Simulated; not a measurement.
CH4AlCl3O: single-point calculation

System: CH4AlCl3O.
Method: RKS r2SCAN/ANO-RCC-VTZP.

Some settings of this run were made unusual or wrong on purpose. The geometry was changed on purpose from one at this level: PBE0-D4/def2-TZVP. Figures and captions count atoms from 1; the log counts them from 0 in places.

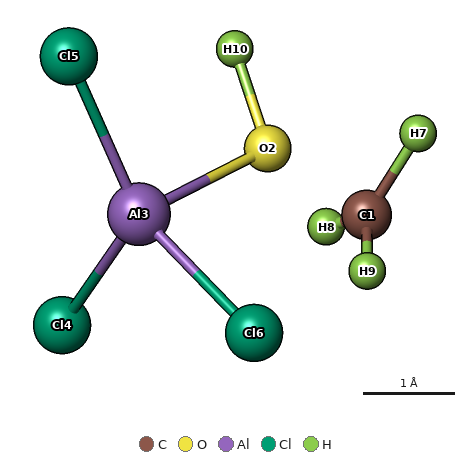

*The input geometry (ball-and-stick view, seen at a tilt; atoms are numbered from 1 in the order of the input). Sticks mark near contacts.*

Bond lengths as drawn: Al–Cl 2.02 to 2.14 Å, Al–O 2.03 Å, C–H 0.60 to 1.11 Å and H–O 1.21 Å.

Outcome

| quantity | value |
| --- | --- |
| outcome | converged |
| total energy | −48009.2372 eV |
| SCF solution under orbital rotations | stable |
| largest force (length of the vector) | 91.266 eV/Å |
| dipole moment | 29.15 D |
| hardware | 4 threads of Arm Neoverse V2, 23 GiB of memory available, shared host |
| wall time | 90 s (CPU time 5.5 min) |
| peak memory | 1.2 GiB |

A setting was made wrong on purpose: grid. The program still converged; that alone doesn't make its numbers results for the intended system.

The input
```yaml
crystal:
  periodic: [false, false, false]
  atoms:
    - {symbol: C, position_ang: [0.284485, -1.473992, 0.933898]}
    - {symbol: O, position_ang: [0.603469, -0.208008, -0.081163]}
    - {symbol: Al, position_ang: [-0.522105, 1.353135, -0.724539]}
    - {symbol: Cl, position_ang: [-2.115782, 0.074201, -1.347552]}
    - {symbol: Cl, position_ang: [0.816463, 2.229190, -1.957626]}
    - {symbol: Cl, position_ang: [-1.129071, 1.891722, 1.164423]}
    - {symbol: H, position_ang: [1.360939, -1.325089, 1.136484]}
    - {symbol: H, position_ang: [-0.046227, -1.724860, 0.498551]}
    - {symbol: H, position_ang: [-0.216193, -0.807299, 1.368690]}
    - {symbol: H, position_ang: [1.432770, -0.417814, -0.938011]}
basis:
  gaussian: {orbitals: ANO-RCC-VTZP, final_grid: {core_spheres: 1, valence_spheres: 1, degree: 3}}
hamiltonian: {xc: {name: r2SCAN}}
scf: {lower_state_search: light}
output: {forces: true}
```

Launch command:
```bash
dft run in.yaml --threads 4 --pin off --events-out ev --progress --plain --max-ram 11315MiB
```

Log
```
Functional definition: r2SCAN
  name "r2SCAN"
  cite "Furness, Kaplan, Ning, Perdew & Sun, J. Phys. Chem. Lett. 11, 8208 (2020) doi:10.1021/acs.jpclett.0c02405"
  cite "Furness, Kaplan, Ning, Perdew & Sun, J. Phys. Chem. Lett. 11, 9248 (2020) doi:10.1021/acs.jpclett.0c03077"
  parent r2scan
  parameter k0 = 0.174
  parameter k1 = 0.065
  parameter a1 = 4.9479
  exchange = r2scan_x(k0 = k0, k1 = k1, a1 = a1)
  correlation = r2scan_c
2009 factors; their error is unknown
mean field evaluation 1: about -47421.5109 eV, gradient 7.4e1 eV
mean field evaluation 2: about -47411.1763 eV, gradient 9.6e1 eV
mean field evaluation 4: about -47432.8347 eV, gradient 1.9e1 eV
mean field evaluation 8: about -47392.0838 eV, gradient 4.0e2 eV
mean field evaluation 16: about -47961.1243 eV, gradient 1.8e1 eV
mean field evaluation 32: about -48009.3215 eV, gradient 2.2e-3 eV
a density is far from that of the atoms, so the factors are made again for it
2467 factors; integrals over basis functions are off by at most 8.4e-5 eV
mean field -48009.23723055 eV, -1764.3069263929 hartree, gradient 2.4e-5 eV, S^2 0.000000; 0 other end points of the search recorded, 0 dependent functions left out
the calculation of the forces begins
reference -48009.23723224 eV, -1764.3069264551 hartree; 41, 41 occupied and 211, 211 virtual orbitals, 2467 factors
Total energy: -48009.23723224 eV, -1764.3069264551 hartree
Relativity: scalar
Atom 0 at     0.284485    -1.473992     0.933898 Å, force   -12.422046     3.037804    13.681115 eV/Å
Atom 1 at     0.603469    -0.208008    -0.081163 Å, force     2.465681   -15.046175    12.583578 eV/Å
Atom 2 at    -0.522105     1.353135    -0.724539 Å, force   -14.949025    40.162804    -8.840119 eV/Å
Atom 3 at    -2.115782     0.074201    -1.347552 Å, force    -1.325828   -27.721631     3.471299 eV/Å
Atom 4 at     0.816463     2.229190    -1.957626 Å, force    23.991292    -0.753587     1.943980 eV/Å
Atom 5 at    -1.129071     1.891722     1.164423 Å, force    -2.342223   -27.313045    -0.985221 eV/Å
Atom 6 at     1.360939    -1.325089     1.136484 Å, force    87.575343   -12.075290   -22.678238 eV/Å
Atom 7 at    -0.046227    -1.724860     0.498551 Å, force   -41.171791   -14.742876   -37.102214 eV/Å
Atom 8 at    -0.216193    -0.807299     1.368690 Å, force   -35.279712    54.125019    29.517015 eV/Å
Atom 9 at     1.432770    -0.417814    -0.938011 Å, force    -6.541692     0.326977     8.408805 eV/Å
Dipole moment:     3.627727    -4.585599     1.627308 e Å
```
